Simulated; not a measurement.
# Reflectivity of MgI₂

MgI₂, trigonal, space group P3̄m1 (No. 164); a = 4.140 Å and c = 6.880 Å. The program computed the response with PBE, for independent particles, on a mesh of 6 × 6 × 2 k-points, with Gaussian lines of 0.25 eV full width. The curve follows from the dielectric function for the field across the optic axis.

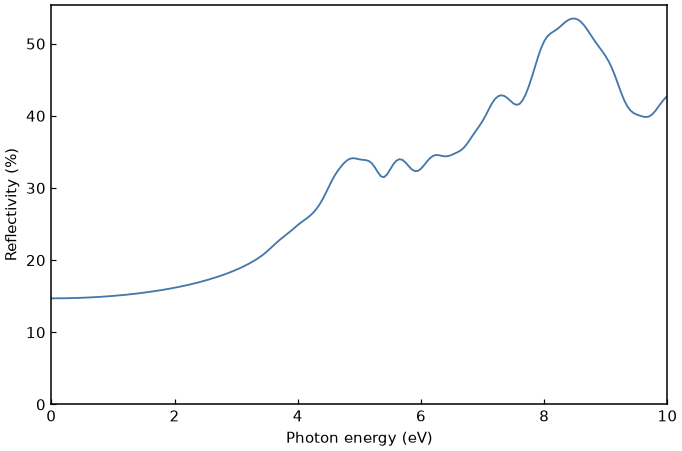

At normal incidence a surface in air reflects 16.2 % of light of 2.0 eV. In the range shown reflectivity peaks at 8.5 eV with 53 %.

Small bumps, above all near the onset, can be left over from the k-mesh. Excitons, which would raise the index near the gap, are left out. Local fields are left out too. PBE as a rule gives too small a gap, and with it too large a refractive index. Spin–orbit coupling, sizeable for I, isn't included.

Cost of the run (SCF and optical response, PBE, MgI2, 3 atoms, k-mesh 6×6×4, cutoff 420 eV, dense mesh 6×6×2): 19 s of wall time on 4 threads of Arm Neoverse V2, shared host.
